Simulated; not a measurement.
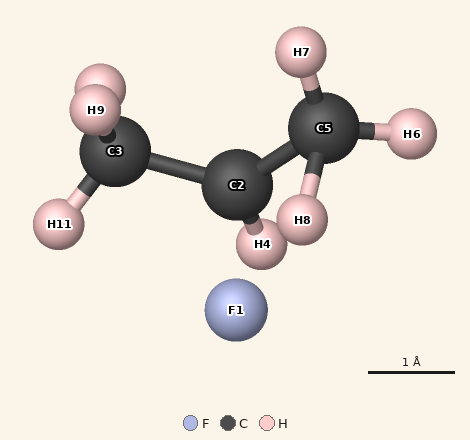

Figure 1. The structure as given in the input (ball-and-stick view, seen at a tilt; atoms are numbered from 1 in the order of the input). Bond lengths as drawn: C–C 1.40 to 1.48 Å and C–H 1.08 to 1.30 Å.

## C3H7F: single-point calculation

C3H7F, computed with RKS B3LYP-D4/6-31G.

The geometry is a transition state. The reaction was set up to form F1–H8 and to break F1–C2 and C5–H8 (atoms counted from 1 in the order of the input); sticks are drawn by distance alone. The geometry comes from this level: PBE0-D4/def2-TZVP.

**Input**
```yaml
crystal:
  periodic: [false, false, false]
  atoms:
    - {symbol: F, position_ang: [1.282583, -1.374153, 0.200908]}
    - {symbol: C, position_ang: [0.344846, 0.306904, -0.158199]}
    - {symbol: C, position_ang: [-0.678971, -0.185700, -1.101316]}
    - {symbol: H, position_ang: [1.247050, 0.726417, -0.589602]}
    - {symbol: C, position_ang: [0.102004, 0.493436, 1.209415]}
    - {symbol: H, position_ang: [0.726344, 1.187764, 1.758971]}
    - {symbol: H, position_ang: [-0.906772, 0.338421, 1.576680]}
    - {symbol: H, position_ang: [0.731912, -0.640205, 1.132247]}
    - {symbol: H, position_ang: [-1.417524, -0.805361, -0.592824]}
    - {symbol: H, position_ang: [-1.195017, 0.692551, -1.509950]}
    - {symbol: H, position_ang: [-0.236454, -0.740074, -1.926230]}
basis:
  gaussian: {orbitals: 6-31G}
hamiltonian: {xc: {name: B3LYP}, dispersion: d4}
```

Launched with:
```bash
dft run in.yaml --threads 4 --pin off --events-out ev --progress --plain --max-ram 9574MiB
```

**Output**
```
Functional definition: B3LYP
  name "B3LYP"
  cite "Stephens, Devlin, Chabalowski & Frisch, J. Phys. Chem. 98, 11623 (1994) doi:10.1021/j100096a001"
  cite "Becke, Phys. Rev. A 38, 3098 (1988) doi:10.1103/PhysRevA.38.3098"
  cite "Lee, Yang & Parr, Phys. Rev. B 37, 785 (1988) doi:10.1103/PhysRevB.37.785"
  cite "Vosko, Wilk & Nusair, Can. J. Phys. 58, 1200 (1980) doi:10.1139/p80-159"
  parameter a0 = 0.2
  parameter ax = 0.72
  parameter ac = 0.81
  exchange = (1 - a0 - ax)*slater_x + ax*b88_x + a0*exact_x
  correlation = (1 - ac)*vwn_rpa_c + ac*lyp_c
680 factors; integrals over basis functions are off by at most 2.3e-4 eV
mean field evaluation 1: about -5932.6300 eV, gradient 5.2e1 eV
mean field evaluation 2: about -5929.1963 eV, gradient 7.0e1 eV
mean field evaluation 4: about -5938.4266 eV, gradient 1.6e0 eV
mean field evaluation 8: about -5938.6210 eV, gradient 1.5e-1 eV
mean field evaluation 16: about -5938.6211 eV, gradient 6.3e-5 eV
mean field -5938.62105389 eV, -218.2402983887 hartree, gradient 6.3e-5 eV, S^2 0.000000; 0 other end points of the search recorded, 0 dependent functions left out
reference -5938.62121576 eV, -218.2403043370 hartree; 17, 17 occupied and 33, 33 virtual orbitals, 680 factors
Total energy: -5938.86746316 eV, -218.2493537621 hartree
```

**Key numbers**

- outcome: converged
- total energy: −5938.8675 eV
- mean-field energy: −5938.6212 eV
- dispersion energy: −0.2462 eV
- SCF solution under orbital rotations: stable
- hardware: 4 threads of Intel Xeon @ 2.50GHz, 31 GiB of memory available, shared host
- wall time: 0.85 s (CPU time 2.7 s)
- peak memory: 0.43 GiB
